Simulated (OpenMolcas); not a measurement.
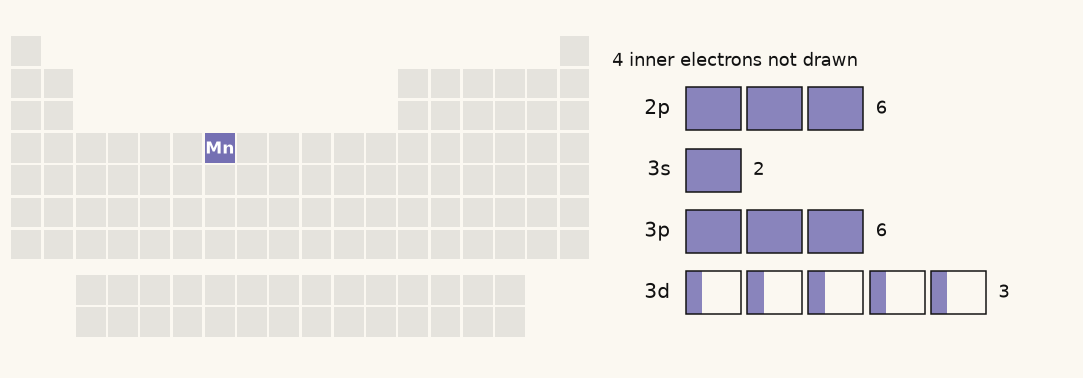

*Left, the place of manganese in the periodic table; right, the outer shells of the leading configuration of the lowest level: a box for each of the 2l + 1 orbitals, shaded by the share of the shell that is filled, with the electron count at the right.*

## Mn⁴⁺: multiconfigurational calculation (part 1 of 2)

System: Mn⁴⁺, among 6 point charges of −2 e at 1.73 Å, octahedron (Oh), whose field is part of the energies.
Method: state-averaged CASSCF, active space 3 electrons in the shell 3d, basis ANO-RCC-VDZP, DKH2 scalar Hamiltonian, spin-orbit coupling by RASSI with atomic mean-field integrals (OpenMolcas).

**Key numbers**

- outcome: converged
- energy of the lowest spin-free term: −1168.26638 hartree
- energy of the lowest spin-orbit level: −1168.26673 hartree
- largest spread among components of a term: 0.0 cm⁻¹
- hardware: 1 CPU thread, shared host
- wall time: 8.4 s

**Notes**

Without dynamic correlation the splittings between terms come out too large, often by 20 to 50 %. Caveats: point charges lack covalency, field too small at true ligand charges.

**Input**
```
&GATEWAY
Coord
1

Mn 0.0 0.0 0.0
Basis=ANO-RCC-VDZP
Group=XYZ
NoMove
AngMom=0.0 0.0 0.0
AMFI
XField
3 Angstrom 0
1.730000 0.000000 0.000000 -2.000000
0.000000 1.730000 0.000000 -2.000000
0.000000 0.000000 1.730000 -2.000000
&SEWARD
&RASSCF
FileOrb=start.orb
Symmetry=1
Spin=4
nActEl=3 0 0
Inactive=3 6
Ras2=5 0
CIRoot=10 10 1
SDav=10
CIMx=300
Iter=120 100
PrWF=0.3
OrbListing=Nothing
MaxOrb=0
>>> COPY $Project.JobIph JOB001
&RASSCF
FileOrb=start.orb
Symmetry=1
Spin=2
nActEl=3 0 0
Inactive=3 6
Ras2=5 0
CIRoot=40 40 1
SDav=40
CIMx=300
Iter=120 100
PrWF=0.3
OrbListing=Nothing
MaxOrb=0
>>> COPY $Project.JobIph JOB002
&RASSI
NrOfJobIphs=2 10 40
1 2 3 4 5 6 7 8 9 10
1 2 3 4 5 6 7 8 9 10 11 12 13 14 15 16 17 18 19 20 21 22 23 24 25 26 27
28 29 30 31 32 33 34 35 36 37 38 39 40
IphNames
JOB001
JOB002
EJob
SpinOrbit
DIPRint=1.0
SOCoupling=1000.0
Subsets=2
Property=9
'ANGMOM' 1 'ANGMOM' 2 'ANGMOM' 3 'MLTPL  1' 1 'MLTPL  1' 2 'MLTPL  1' 3
'AMFI' 1 'AMFI' 2 'AMFI' 3
SOProperty=3
'ANGMOM' 1 'ANGMOM' 2 'ANGMOM' 3
```

The file start.orb holds starting orbitals from an earlier step. A driver script formed the levels outside the program, from RASSI's spin-orbit matrix and the active-space energies, averaged over the components of each term or state.

Launched with:
```bash
OMP_NUM_THREADS=1 MOLCAS_MEM=1689 MOLCAS_PROJECT=a pymolcas a.inp > a.log  # once for each step of the input, in one work folder
```

**Output (extracts)**
```
--- SEWARD ---
Basis set label: MN.ANO-RCC...5S4P2D1F.

      Electronic valence basis set:
      ------------------
      Associated Effective Charge  25.000000 au
      Associated Actual Charge     25.000000 au
      Nuclear Model: Point charge

      Shell  nPrim  nBasis  Cartesian Spherical Contaminant
         s      21       5        X
         p      15       4        X
         d      10       2                 X
         f       6       1                 X
                  Relativistic Douglas-Kroll-Hess integrals:
                    - DKH order of Hamiltonian: 2
                    - DKH order of Properties : 0
                  Atomic mean-field integrals
--- RASSCF ---
Wave function specifications:
      -----------------------------

      Number of closed shell electrons          18
      Number of electrons in active shells       3
      Max number of holes in RAS1 space          0
      Max nr of electrons in RAS3 space          0
      Number of inactive orbitals                9
      Number of active orbitals                  5
      Number of secondary orbitals              20
      Spin quantum number                      1.5
      State symmetry                             1
Orbital specifications:
      -----------------------

      Symmetry species                           1   2
                                                ag  au
      Frozen orbitals                            0   0
      Inactive orbitals                          3   6
      Active orbitals                            5   0
      RAS1 orbitals                              0   0
      RAS2 orbitals                              5   0
      RAS3 orbitals                              0   0
      Secondary orbitals                         7  13
      Deleted orbitals                           0   0
      Number of basis functions                 15  19
      Number of CSFs                            10
      Number of root(s) required                10
      Iter CI   SX   CI       RASSCF       Energy    max ROT     max BLB   max BLB  Level Ln srch  Step   QN
          iter iter root      energy       change     param      element    value   shift minimum  type update
 Nr of preliminary CI iterations:   1
      Total energies have been shifted. Add                -1000.00 au
        1   1    6    0  -167.81413171    0.00E+00  -2.44E-01*   5  11 2 -5.92E-01*  0.05   0.00    SX    NO
        2   1    5    0  -168.19695868   -3.83E-01* -3.11E-02    6  12 2  2.03E-01*  0.33   0.00    SX    NO
        3   1    5    0  -168.21030746   -1.33E-02* -1.36E-02    6  12 2 -2.11E-02*  0.26   0.00    SX    NO
        4   1    5    0  -168.21102034   -7.13E-04* -2.88E-03    4  10 2  1.08E-02*  0.28   0.00    SX    NO
        5   1    4    0  -168.21107382   -5.35E-05*  7.42E-04    6  12 2 -2.29E-03*  0.28   0.79    QN   YES
        6   1    4    0  -168.21107815   -4.33E-06*  2.26E-05    5  11 2  6.63E-05   0.28   1.01    QN   YES
        7   1    3    0  -168.21107815   -3.81E-09  -3.09E-06    4  10 2  1.16E-05   0.28   1.16    QN   YES
      Convergence after  7 iterations
        8   1    3    0  -168.21107815   -8.30E-11  -3.09E-06    6   9 2 -2.14E-07   0.28   1.16    QN   YES
      Natural orbitals and occupation numbers for root  1
      sym 1:   1.000000   1.000000  -0.000000   1.000000   0.000000
      Natural orbitals and occupation numbers for root  2
      sym 1:   1.000000   0.200101   0.799899   0.799899   0.200101
      Natural orbitals and occupation numbers for root  3
      sym 1:   1.000000   0.800282   0.800282   0.199718   0.199718
::    RASSCF root number  1 Total energy:  -1168.26638102
::    RASSCF root number  2 Total energy:  -1168.24315758
::    RASSCF root number  3 Total energy:  -1168.24315758
::    RASSCF root number  4 Total energy:  -1168.24315758
::    RASSCF root number  5 Total energy:  -1168.22545486
::    RASSCF root number  6 Total energy:  -1168.22545486
::    RASSCF root number  7 Total energy:  -1168.22545486
::    RASSCF root number  8 Total energy:  -1168.14618773
::    RASSCF root number  9 Total energy:  -1168.14618773
::    RASSCF root number 10 Total energy:  -1168.14618773
--- RASSCF ---
Wave function specifications:
      -----------------------------

      Number of closed shell electrons          18
      Number of electrons in active shells       3
      Max number of holes in RAS1 space          0
      Max nr of electrons in RAS3 space          0
      Number of inactive orbitals                9
      Number of active orbitals                  5
      Number of secondary orbitals              20
      Spin quantum number                      0.5
      State symmetry                             1
Orbital specifications:
      -----------------------

      Symmetry species                           1   2
                                                ag  au
      Frozen orbitals                            0   0
      Inactive orbitals                          3   6
      Active orbitals                            5   0
      RAS1 orbitals                              0   0
      RAS2 orbitals                              5   0
      RAS3 orbitals                              0   0
      Secondary orbitals                         7  13
      Deleted orbitals                           0   0
      Number of basis functions                 15  19
      Number of CSFs                            40
      Number of root(s) required                40
      Iter CI   SX   CI       RASSCF       Energy    max ROT     max BLB   max BLB  Level Ln srch  Step   QN
          iter iter root      energy       change     param      element    value   shift minimum  type update
 Nr of preliminary CI iterations:   1
      Total energies have been shifted. Add                -1000.00 au
        1   1    3    0  -168.07766274    0.00E+00   1.39E-02    7  14 1 -1.20E-02*  0.27   0.00    SX    NO
        2   1    5    0  -168.07842238   -7.60E-04* -1.31E-03    5  10 2 -1.04E-02*  0.26   0.00    SX    NO
        3   1    4    0  -168.07845951   -3.71E-05* -7.91E-04    5  10 2  1.30E-03*  0.26   0.00    SX    NO
        4   1    4    0  -168.07846195   -2.43E-06* -1.54E-04    5  10 2 -6.27E-04*  0.26   0.00    SX    NO
        5   1    4    0  -168.07846213   -1.79E-07* -4.30E-05    5  10 2  1.37E-04*  0.26   0.79    QN   YES
        6   1    3    0  -168.07846214   -1.51E-08* -1.73E-06    5  10 2 -3.76E-06   0.26   1.01    QN   YES
        7   1    2    0  -168.07846214   -2.57E-11   2.27E-07    5  10 2 -7.41E-07   0.26   1.28    QN   YES
      Convergence after  7 iterations
        8   1    2    0  -168.07846214    2.05E-12   2.27E-07    5  10 2  3.04E-08   0.26   1.28    QN   YES
      Natural orbitals and occupation numbers for root  1
      sym 1:   0.994127   0.080474   0.905101   0.910435   0.109864
      Natural orbitals and occupation numbers for root  2
      sym 1:   0.878982   0.109864   0.968007   0.962673   0.080474
      Natural orbitals and occupation numbers for root  3
      sym 1:   0.937542   0.210274   0.835715   0.914990   0.101478
::    RASSCF root number  1 Total energy:  -1168.16285409
::    RASSCF root number  2 Total energy:  -1168.16285409
::    RASSCF root number  3 Total energy:  -1168.15916944
::    RASSCF root number  4 Total energy:  -1168.15916944
::    RASSCF root number  5 Total energy:  -1168.15916944
::    RASSCF root number  6 Total energy:  -1168.15119883
::    RASSCF root number  7 Total energy:  -1168.14429684
::    RASSCF root number  8 Total energy:  -1168.14429684
::    RASSCF root number  9 Total energy:  -1168.14429684
::    RASSCF root number 10 Total energy:  -1168.12684959
::    RASSCF root number 11 Total energy:  -1168.12684959
::    RASSCF root number 12 Total energy:  -1168.12684959
::    RASSCF root number 13 Total energy:  -1168.12660748
::    RASSCF root number 14 Total energy:  -1168.12660748
::    RASSCF root number 15 Total energy:  -1168.12660748
::    RASSCF root number 16 Total energy:  -1168.11631836
::    RASSCF root number 17 Total energy:  -1168.11631836
::    RASSCF root number 18 Total energy:  -1168.10809150
::    RASSCF root number 19 Total energy:  -1168.10809150
::    RASSCF root number 20 Total energy:  -1168.10809150
::    RASSCF root number 21 Total energy:  -1168.10298476
::    RASSCF root number 22 Total energy:  -1168.10298476
::    RASSCF root number 23 Total energy:  -1168.10298476
::    RASSCF root number 24 Total energy:  -1168.09520322
::    RASSCF root number 25 Total energy:  -1168.09520322
::    RASSCF root number 26 Total energy:  -1168.09520322
::    RASSCF root number 27 Total energy:  -1168.08094825
::    RASSCF root number 28 Total energy:  -1168.08094825
::    RASSCF root number 29 Total energy:  -1168.03055844
::    RASSCF root number 30 Total energy:  -1168.02762855
```

(Continued in part 2.)
